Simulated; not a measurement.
# Ta3P3N: what a guessed cell relaxes into, part 3 of 3

Aim: relax a trial structure of Ta3P3N and see where it ends.

DFT PBE, scalar-relativistic, plane waves, PAW.

**6. Full relaxation**

The end of the coarse run is made exact in the group found at a tolerance of 0.06 Å and reduced to its primitive cell.

input.yaml reads:

```yaml
crystal:
  lattice:
    - [4.8469378324, 0.0, 0.0]
    - [0.0, 4.8469378324, 0.0]
    - [0.0, 0.0, 4.8469378324]
  atoms:
    - { symbol: Ta, position: [0.5, 0.0, 0.0] }
    - { symbol: Ta, position: [0.0, 0.5, 0.0] }
    - { symbol: Ta, position: [0.0, 0.0, 0.5] }
    - { symbol: P, position: [0.0, 0.5, 0.5] }
    - { symbol: P, position: [0.5, 0.0, 0.5] }
    - { symbol: P, position: [0.5, 0.5, 0.0] }
    - { symbol: "N", position: [0.0, 0.0, 0.0] }
basis:
  ecutwfc: 420
kpoints:
  mp_grid: { grid: [8, 8, 8] }
hamiltonian:
  xc: pbe
scf:
  occupations: { method: gaussian, width: 0.1 }
output:
  forces: true
  stress: true
  eigenvalues: true
  write_density: true
  write_potential: true
  elf: true
  volumetric_format: npy
relax:
  adjacent_minimum: "off"
  f_tol: 0.01
  max_steps: 80
  cell: { stress_tol: 0.05 }
```

The run is started by

```console
dft run input.yaml --threads 1 --pin off --max-ram 2048MiB --backend cpu --events-out ev --progress --plain --runs-dir out
```

What it wrote:

```text
Warning: RAYON_NUM_THREADS=1 ignored (pool sized by the plan → 1); use --threads N
Engine: dft, aarch64-unknown-linux-gnu
Pseudopotentials: kind: paw
Pseudopotential: Ta, paw, valence charge 13, recommended cutoff 420 eV (normal), Ta.paw
Pseudopotential: P, paw, valence charge 5, recommended cutoff 420 eV (normal), P.paw
Pseudopotential: N, paw, valence charge 5, recommended cutoff 420 eV (normal), N.paw
Functional definition: PBE
  parameter kappa = 0.804
  parameter beta = 0.06672455060314922
  exchange = pbe_x(kappa = kappa, mu = beta*pi^2/3)
  correlation = pbe_c(beta = beta)
Crystal: 7 atoms, lattice volume = 113.868 Å³
Basis set: ecut = 420 eV, 2205 PW (Γ), exchange–correlation on 72×72×72 points (8 copies of the dense FFT grid, shifted against one another)
Bands: 37, of which v1, the nominal top of the filled ones, is band 30 counted from 1 (29 counted from 0)
Symmetry: 48 space group operations
Space group: Pm-3m (ITA 221), of the structure as read, at distance tolerance 4.8e-5 Å
k-points: 35 of 512
Non-local potential: Ta, projectors of the file, l = 0: 3, l = 1: 2, l = 2: 2, l = 3: 1
Non-local potential: P, projectors of the file, l = 0: 2, l = 1: 2, l = 2: 2
Non-local potential: N, projectors of the file, l = 0: 2, l = 1: 2, l = 2: 1
PAW form: soft (Blöchl's): semilocal exchange-correlation on the pseudo side does not see the compensation charge
PAW one-centre angular grid: Ta, 590 points (default); XC on 64 Gauss nodes
PAW one-centre angular grid: P, 110 points (default); XC on 64 Gauss nodes
PAW one-centre angular grid: N, 110 points (default); XC on 64 Gauss nodes
Initial density: superposition of atomic densities (neutral atoms: chi_scale 0, normalization atom), corrected by the library's trained network
Initial wavefunctions: pseudopotential atomic-orbital guess
Functional: x = pbe(κ = 0.804, μ = 0.2195149727645171), c = pbe(β = 0.06672455060314922)
SCF iter   1: F=—  HF=-32449.911907 eV  |F-HF|=—  |Δ(HF+E_count)|=         —  Δρ=3.85e-3  dr2=1.57e-2  ethr=1.77e-3  ⟨swp⟩=6.4  Hψ=5759  notcnv=0
preconditioner: auto → Kerker (q_TF=auto, 2.445 Å⁻¹)  [metal: Δε(μ)=0.024 eV  Ē_g=7.220 eV  σ=0.100 eV  W_gap=0.13  n_scr=26 (ndim 8)  ℏωp=20.6 eV  f_vac=0.003  D(μ)=4.75/eV (n_scr^D=32)]
SCF iter   2: F=—  HF=-32449.909968 eV  |F-HF|=—  |Δ(HF+E_count)|=   1.94e-3  Δρ=2.01e-3  dr2=2.92e-3  ethr=2.65e-5  ⟨swp⟩=2.4  Hψ=2253  notcnv=0  defer=2
SCF iter   3: F=—  HF=-32449.910058 eV  |F-HF|=—  |Δ(HF+E_count)|=   9.04e-5  Δρ=7.10e-4  dr2=4.92e-4  ethr=4.95e-6  ⟨swp⟩=2.2  Hψ=1745  notcnv=0  defer=2
SCF iter   4: F=—  HF=-32449.910048 eV  |F-HF|=—  |Δ(HF+E_count)|=   9.89e-6  Δρ=2.74e-4  dr2=1.10e-4  ethr=8.34e-7  ⟨swp⟩=2.0  Hψ=1794  notcnv=0  defer=2
SCF iter   5: F=—  HF=-32449.910040 eV  |F-HF|=—  |Δ(HF+E_count)|=   8.10e-6  Δρ=7.71e-5  dr2=1.45e-5  ethr=1.86e-7  ⟨swp⟩=2.0  Hψ=1695  notcnv=0  defer=2
SCF iter   6: F=—  HF=-32449.910044 eV  |F-HF|=—  |Δ(HF+E_count)|=   3.87e-6  Δρ=2.48e-5  dr2=1.40e-6  ethr=2.46e-8  ⟨swp⟩=2.0  Hψ=1791  notcnv=0  defer=2
SCF iter   7: F=-32449.910045 eV  HF=-32449.910045 eV  |F-HF|=3.49e-8  |Δ(HF+E_count)|=   1.15e-6  Δρ=5.07e-6  dr2=3.66e-8  ethr=1.69e-10  ⟨swp⟩=11.7  Hψ=9708  notcnv=0
SCF 1 converged in 7 iterations: F = -32449.910045 eV  dr2 = 3.66e-8
relax step   1: F+E_penalty+E_count = -32449.91004531 eV  Δ(F+E_penalty+E_count) = +0.000e0 eV  max|allowed force component| = 1.176e-29 eV/Å  Δτ_max = 0.0000 Å  P = -0.532 GPa  Ω = 113.868 Å³  (7 SCF iters, dr2 threshold 1.00e-7 eV, accepted)
Crystal: 7 atoms, lattice volume = 113.361 Å³
Initial density: handed on by an earlier stage of this run
Initial wavefunctions: those handed on with the density
iter 1 solved again at ethr=3.22e-7 eV; its pass at ethr=3.10e-3 eV (dr2=1.90e-4 eV) is discarded
SCF iter   1: F=—  HF=-32449.910901 eV  |F-HF|=—  |Δ(HF+E_count)|=         —  Δρ=3.25e-4  dr2=2.02e-4  ethr=3.22e-7  ⟨swp⟩=2.3  Hψ=6250  notcnv=0
preconditioner: auto → Kerker (q_TF=auto, 2.447 Å⁻¹)  [metal: Δε(μ)=0.026 eV  Ē_g=7.228 eV  σ=0.100 eV  W_gap=0.15  n_scr=26 (ndim 8)  ℏωp=20.6 eV  f_vac=0.004  D(μ)=4.82/eV (n_scr^D=32)]
SCF iter   2: F=—  HF=-32449.910856 eV  |F-HF|=—  |Δ(HF+E_count)|=   4.48e-5  Δρ=1.92e-4  dr2=6.85e-5  ethr=3.22e-7  ⟨swp⟩=1.1  Hψ=1297  notcnv=0
SCF iter   3: F=—  HF=-32449.910835 eV  |F-HF|=—  |Δ(HF+E_count)|=   2.09e-5  Δρ=1.17e-4  dr2=2.49e-5  ethr=1.16e-7  ⟨swp⟩=2.0  Hψ=1867  notcnv=0
SCF iter   4: F=—  HF=-32449.910831 eV  |F-HF|=—  |Δ(HF+E_count)|=   4.07e-6  Δρ=3.58e-5  dr2=2.75e-6  ethr=4.23e-8  ⟨swp⟩=2.0  Hψ=1751  notcnv=0
SCF iter   5: F=-32449.910832 eV  HF=-32449.910832 eV  |F-HF|=2.35e-7  |Δ(HF+E_count)|=   7.17e-7  Δρ=1.61e-5  dr2=4.57e-7  ethr=1.19e-9  ⟨swp⟩=11.3  Hψ=9385  notcnv=0
SCF 2 converged in 5 iterations: F = -32449.910832 eV  dr2 = 4.57e-7
relax step   2: F+E_penalty+E_count = -32449.91083229 eV  Δ(F+E_penalty+E_count) = -7.870e-4 eV  max|allowed force component| = 3.216e-29 eV/Å  Δτ_max = 0.0000 Å  P = +0.273 GPa  Ω = 113.361 Å³  energy of the carried Pulay correction = +3.710e-4 eV  (5 SCF iters, dr2 threshold 7.00e-7 eV, accepted)
Crystal: 7 atoms, lattice volume = 113.532 Å³
iter 1 solved again at ethr=3.85e-8 eV; its pass at ethr=3.10e-3 eV (dr2=2.27e-5 eV) is discarded
SCF iter   1: F=—  HF=-32449.910863 eV  |F-HF|=—  |Δ(HF+E_count)|=         —  Δρ=1.19e-4  dr2=2.43e-5  ethr=3.85e-8  ⟨swp⟩=2.3  Hψ=6265  notcnv=0
preconditioner: auto → Kerker (q_TF=auto, 2.446 Å⁻¹)  [metal: Δε(μ)=0.027 eV  Ē_g=7.221 eV  σ=0.100 eV  W_gap=0.15  n_scr=26 (ndim 8)  ℏωp=20.6 eV  f_vac=0.004  D(μ)=4.81/eV (n_scr^D=32)]
SCF iter   2: F=—  HF=-32449.910855 eV  |F-HF|=—  |Δ(HF+E_count)|=   8.08e-6  Δρ=6.97e-5  dr2=7.87e-6  ethr=3.85e-8  ⟨swp⟩=1.9  Hψ=1746  notcnv=0
SCF iter   3: F=—  HF=-32449.910852 eV  |F-HF|=—  |Δ(HF+E_count)|=   2.50e-6  Δρ=3.41e-5  dr2=2.05e-6  ethr=1.33e-8  ⟨swp⟩=2.0  Hψ=1883  notcnv=0
SCF iter   4: F=-32449.910852 eV  HF=-32449.910852 eV  |F-HF|=1.04e-8  |Δ(HF+E_count)|=   3.77e-7  Δρ=1.03e-5  dr2=1.56e-7  ethr=3.15e-10  ⟨swp⟩=8.4  Hψ=9256  notcnv=0
SCF 3 converged in 4 iterations: F = -32449.910852 eV  dr2 = 1.56e-7
relax step   3: F+E_penalty+E_count = -32449.91085169 eV  Δ(F+E_penalty+E_count) = -1.940e-5 eV  max|allowed force component| = 1.619e-29 eV/Å  Δτ_max = 0.0000 Å  P = -0.001 GPa  Ω = 113.532 Å³  energy of the carried Pulay correction = +2.455e-4 eV  (4 SCF iters, dr2 threshold 1.86e-7 eV, accepted)
Initial wavefunctions: pseudopotential atomic-orbital guess (no wavefunctions were taken with the density)
iter 1 solved again at ethr=3.24e-8 eV; its pass at ethr=3.10e-3 eV (dr2=1.91e-5 eV) is discarded
SCF iter   1: F=—  HF=-32449.910644 eV  |F-HF|=—  |Δ(HF+E_count)|=         —  Δρ=1.29e-5  dr2=1.96e-7  ethr=3.24e-8  ⟨swp⟩=4.1  Hψ=10060  notcnv=0
SCF iter   2: F=—  HF=-32449.910642 eV  |F-HF|=—  |Δ(HF+E_count)|=   1.93e-6  Δρ=7.22e-6  dr2=8.73e-8  ethr=3.32e-10  ⟨swp⟩=2.4  Hψ=2344  notcnv=0
SCF iter   3: F=—  HF=-32449.910642 eV  |F-HF|=—  |Δ(HF+E_count)|=   1.02e-8  Δρ=4.67e-6  dr2=4.28e-8  ethr=1.48e-10  ⟨swp⟩=1.1  Hψ=1300  notcnv=0
SCF iter   4: F=—  HF=-32449.910642 eV  |F-HF|=—  |Δ(HF+E_count)|=   1.25e-8  Δρ=1.62e-6  dr2=3.79e-9  ethr=7.26e-11  ⟨swp⟩=2.0  Hψ=1850  notcnv=0
SCF iter   5: F=—  HF=-32449.910642 eV  |F-HF|=—  |Δ(HF+E_count)|=   2.62e-9  Δρ=5.42e-7  dr2=6.64e-10  ethr=6.42e-12  ⟨swp⟩=2.0  Hψ=1840  notcnv=0
SCF iter   6: F=-32449.910642 eV  HF=-32449.910642 eV  |F-HF|=2.18e-11  |Δ(HF+E_count)|=  3.57e-10  Δρ=1.59e-7  dr2=6.45e-11  ethr=1.00e-12  ⟨swp⟩=6.1  Hψ=7391  notcnv=0
SCF 4 converged in 6 iterations: F = -32449.910642 eV  dr2 = 6.45e-11
relax step   4: F+E_penalty+E_count = -32449.91064235 eV  Δ(F+E_penalty+E_count) = +2.093e-4 eV  max|allowed force component| = 4.470e-30 eV/Å  Δτ_max = 0.0000 Å  P = -0.005 GPa  Ω = 113.532 Å³  stress off target by 4.79e-3 GPa  SCF on the basis re-selected at this cell (its energy is not comparable with the rows above)  (6 SCF iters)
basis re-selected at this cell: Δ(F+E_penalty+E_count) = +2.093e-4 eV, ΔP = -0.004 GPa vs the last step (what re-selecting the basis moved, of the pressure what is left beyond the Pulay correction that the steps carried, after the strain that the cell walked since its last selection, with what the two solves' SCF thresholds leave and, on support functions, any second-order correction that the steps lacked; it is no measure of the basis error at this ecutwfc). This SCF's stress stands 4.79e-3 GPa from its target on what of the cell is left free (relax.cell.stress_tol is 5.00e-2 GPa) and its largest allowed force component is 4.47e-30 eV/Å (relax.f_tol is 1.00e-2 eV/Å): within both
SCF converged after 6 iterations
Free energy (F): -32449.910642 eV
Harris-Foulkes:  -32449.910642 eV  (|F-HF|=2.18e-11)
Internal energy: -32449.886590 eV  (E = F + TS)
E sigma→0 (E₀):  -32449.898616 eV
Entropy (-TS):   -0.024052 eV (-3.436 meV/atom)
Fermi energy:    13.823003 eV
--- Per-component energies (eV) ---
  E_band       = -430.147984
  E_kinetic    = 1439.758407
  E_local      = -2839.301326  (includes V_loc(G=0)·N_el)
  E_nonlocal   = 191.007158
  E_hartree    = 1015.762793
  E_xc         = -901.432909
  E_vxc        = -872.761427  (∫ρ·V_xc dr)
  E_paw        = -27024.830401  (= ΣΔE_a)
  E_vpaw       = -380.377149  (= ΣTr[D̂ρ^β])
  E_aug_tail   = 0.000542  (compensation charges beyond the density's cutoff)
  E_ewald      = -4330.850855
  E_smearing   = -0.024052  (= −TS)
  E_closure    = -0.000000  (closes the sum)
  Σ components = -32449.910642   (vs F -32449.910642, Δ=0.00e0)
--- Forces (eV/Å), atoms counted from 1 ---
  atom   1  Ta     0.00000000     0.00000000     0.00000000
  atom   2  Ta     0.00000000     0.00000000    -0.00000000
  atom   3  Ta     0.00000000     0.00000000     0.00000000
  atom   4  P      0.00000000     0.00000000    -0.00000000
  atom   5  P     -0.00000000    -0.00000000     0.00000000
  atom   6  P     -0.00000000     0.00000000     0.00000000
  atom   7  N     -0.00000000    -0.00000000     0.00000000
  max |Σ_I F_I| component: 7.36e-30 eV/Å
--- Stress (GPa, compression-positive) ---
       -0.004786      -0.000000      -0.000000
       -0.000000      -0.004786       0.000000
       -0.000000       0.000000      -0.004786
  P = ⅓ Tr σ = -0.0048 GPa (-0.048 kbar)
--- Band table (eV; the first three rows and the last of 35) ---
  k-point 0: bands = ["-54.9881", "-54.9746", "-54.9746", "-21.6633", "-21.6633", "-21.6633", "-21.4586", "-21.4586", "-21.4586", "-21.4358", "-21.4358", "-21.4358", "-1.7202", "1.0853", "2.7712", "2.7712", "8.9231", "8.9231", "8.9231", "10.7149", "10.7149", "10.7149", "11.2692", "11.2692", "11.2692", "12.4181", "12.4181", "12.4181", "13.4668", "13.4668", "13.4668", "13.8415", "13.8415", "14.2519", "14.3094", "14.3094", "14.3094"]
  k-point 1: bands = ["-54.9877", "-54.9750", "-54.9746", "-21.6602", "-21.6602", "-21.6584", "-21.4597", "-21.4597", "-21.4597", "-21.4428", "-21.4378", "-21.4378", "-1.6694", "1.1642", "2.7339", "2.8727", "8.7416", "8.9278", "8.9278", "10.3133", "10.3133", "10.7617", "10.7719", "11.5613", "11.6422", "11.6422", "12.5648", "12.5648", "13.0855", "13.0855", "13.2107", "13.3718", "13.9169", "14.7655", "14.8108", "14.8108", "15.0042"]
  k-point 2: bands = ["-54.9864", "-54.9763", "-54.9745", "-21.6525", "-21.6525", "-21.6451", "-21.4635", "-21.4635", "-21.4622", "-21.4613", "-21.4419", "-21.4419", "-1.5419", "1.3855", "2.6107", "3.1434", "8.3768", "8.9502", "8.9502", "9.7913", "9.8278", "9.8278", "10.2693", "10.8878", "11.8919", "11.8919", "12.6075", "12.6075", "12.6161", "13.1333", "13.1426", "13.1426", "13.9561", "15.3576", "15.4602", "15.5381", "15.5381"]
  k-point 34: bands = ["-54.9789", "-54.9789", "-54.9789", "-21.7875", "-21.5725", "-21.5725", "-21.5725", "-21.5336", "-21.5336", "-21.3845", "-21.3845", "-21.3845", "-0.6724", "3.7745", "3.7745", "3.7745", "6.2444", "6.2444", "6.2444", "7.3575", "8.9050", "8.9050", "8.9050", "9.0463", "9.0463", "9.0463", "12.8518", "12.8518", "15.7024", "15.7024", "15.7024", "15.8822", "15.8822", "15.8822", "16.1400", "17.1520", "17.8343"]
--- Relaxed structure (3 steps of the walk, 3 accepted, 1 SCFs on fresh bases) ---
  F+E_penalty+E_count = -32449.91064235 eV   max|allowed force component| = 4.470e-30 eV/Å   (the final SCF, on the basis selected at the relaxed cell)
  cell:  # Å, volume = 113.5322 Å³
    - [4.8421658812552755, 2.567911490409443e-34, 1.7654357823549661e-34]
    - [1.0271631267958386e-33, 4.8421658812552755, 0.0]
    - [1.7654357823549661e-34, 0.0, 4.8421658812552755]
  atoms:
    - { symbol: Ta, position: [0.5, 1.3533666399228378e-41, 3.608973727426985e-42] }
    - { symbol: Ta, position: [-4.872111140688927e-41, 0.5, 3.6089737258858774e-42] }
    - { symbol: Ta, position: [-6.13525164473598e-41, 1.0375801962594811e-41, 0.5] }
    - { symbol: P, position: [-3.608980577188384e-41, 0.5, 0.5] }
    - { symbol: P, position: [0.5, 9.022286173901493e-43, 0.5] }
    - { symbol: P, position: [0.5, 0.5, -1.533813682944805e-41] }
    - { symbol: N, position: [-3.608972972995108e-41, 1.3533663760324946e-41, 1.6240384778049526e-41] }
```

Run time: 41 s. Hardware: 1 thread of Arm Neoverse V2, shared host; peak memory 0.43 GiB.

The steps of the relaxation:

| step | E - E(step 1) (eV/cell) | largest force component (eV/Å) | pressure (GPa) | volume (Å³) |
| --- | --- | --- | --- | --- |
| 1 | 0.0000 | 0.0000 | -0.53 | 113.87 |
| 2 | -0.0008 | 0.0000 | 0.27 | 113.36 |
| 3 | -0.0008 | 0.0000 | 0.00 | 113.53 |
| 4 | -0.0006 | 0.0000 | 0.00 | 113.53 |

Step 1 is the start. Step 4 repeats the geometry before it on a plane-wave basis chosen anew for that cell, so its energy need not be comparable with the rows above.

|  | before | after | change |
| --- | --- | --- | --- |
| a (Å) | 4.847 | 4.842 | -0.1 % |
| b (Å) | 4.847 | 4.842 | -0.1 % |
| c (Å) | 4.847 | 4.842 | -0.1 % |
| volume (Å³/atom) | 16.27 | 16.22 | -0.3 % |
| shortest distance (Å) | 2.423 | 2.421 | -0.1 % |
| space group (0.01 Å) | Pm-3m | Pm-3m | same |

Forces and stress were held to the start's 48 operations: a distortion of lower symmetry was not tested.

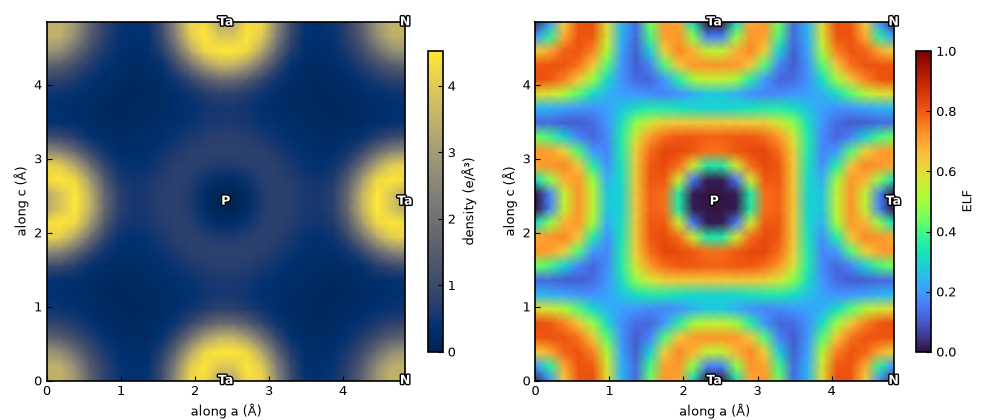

Density (left) and ELF (right) in a lattice plane of the grid's cell (edges 4.84 and 4.84 Å, at 0.000 of the third edge), which holds Ta and P and N. Only atoms in the plane are labelled. Both are smooth fields of the valence electrons: close to the nuclei they are not physical.

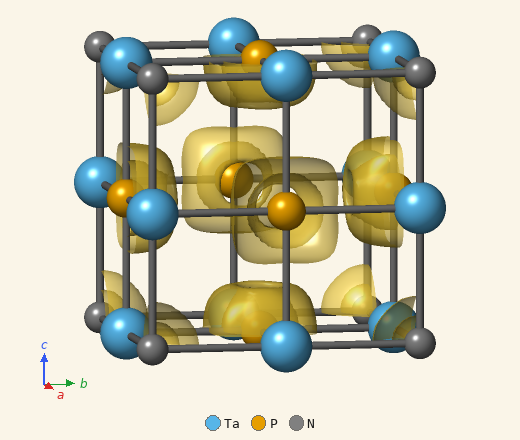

Surface of ELF = 0.76, drawn in one cell.

The highest ELF values outside the cores: 0.83 beside P, off the lines to its neighbours, 1.0 Å from P; 0.82 in the shell around N, 0.8 Å from N.

**7. Changed: mixing.algorithm msr1, mixing.beta 0.9**

Edit input.yaml of step 6 so:

```diff
@@ -21,10 +21,7 @@
   occupations: { method: gaussian, width: 0.1 }
+  mixing: { algorithm: msr1, beta: 0.9 }
 output:
   forces: true
+  eigenvalues: true
   stress: true
-  eigenvalues: true
-  write_density: true
-  write_potential: true
-  elf: true
-  volumetric_format: npy
 relax:
```

The run is started by

```console
dft run input.yaml --threads 1 --pin off --max-ram 2048MiB --backend cpu --events-out ev --progress --plain --runs-dir out
```

What it wrote (excerpt; [...] marks lines left out):

```text
Warning: RAYON_NUM_THREADS=1 ignored (pool sized by the plan → 1); use --threads N
[...]
[... 5 set-up lines as earlier in the session ...]
[...]
Crystal: 7 atoms, lattice volume = 113.868 Å³
[...]
  atoms:
    - { symbol: Ta, position: [0.5, -8.120201904515042e-42, 3.608972219987688e-42] }
    - { symbol: Ta, position: [3.4285250438620385e-41, 0.5, 3.608976737448953e-42] }
    - { symbol: Ta, position: [9.022422028527134e-42, -1.1278033589814582e-41, 0.5] }
    - { symbol: P, position: [-2.6886859777698647e-40, 0.5, 0.5] }
    - { symbol: P, position: [0.5, 2.9774038405031177e-41, 0.5] }
    - { symbol: P, position: [0.5, 0.5, -1.533814134642041e-41] }
    - { symbol: N, position: [-1.6781731463277027e-40, 9.293108876826628e-41, 1.624039080117568e-41] }
```

Run time: 39 s. Hardware: 1 thread of Arm Neoverse V2, shared host; peak memory 0.43 GiB.

| run | ending | energy change | pressure (GPa) | gap (eV) | force (eV/Å) | cycles | time |
| --- | --- | --- | --- | --- | --- | --- | --- |
| step 6 | converged | 0 | 0.0 | 0.00 | 0.00 | - | 41 s |
| variant | converged | 0.0 meV/atom | 0.0 | 0.00 | 0.00 | - | 39 s |

With the changed mixing the energy agrees within 0.5 meV/atom.

**8. Results**

The summary covers parts 1 to 3. Changes of volume or cell count from the first structure of part 1.

| quantity | value |
| --- | --- |
| symmetry at the end (tolerance 0.05 Å) | space group Pm-3m (No. 221) |
| conventional cell | a = 4.842 Å, b = 4.842 Å, c = 4.842 Å, α = 90.00°, β = 90.00°, γ = 90.00° |
| volume | 16.22 Å³/atom |
| energy over the elements (uncorrected; H, N, O, F and Cl as molecules), black P | -0.30 eV/atom |
| gap on the mesh | none (metal) |

The space group Pm-3m (No. 221) is kept, and the volume per atom shrinks by 10.3 % from the first guess. It lies below the elements, which doesn't yet make it stable: competing phases were not computed in this session. No finished test with a distortion of lower symmetry is shown, so the end may be a saddle point. Spin-orbit coupling is left out for Ta. A spin-polarised run here lost its starting moments, which speaks against magnetism, though one start doesn't rule it out. Other magnetic orders were not searched.
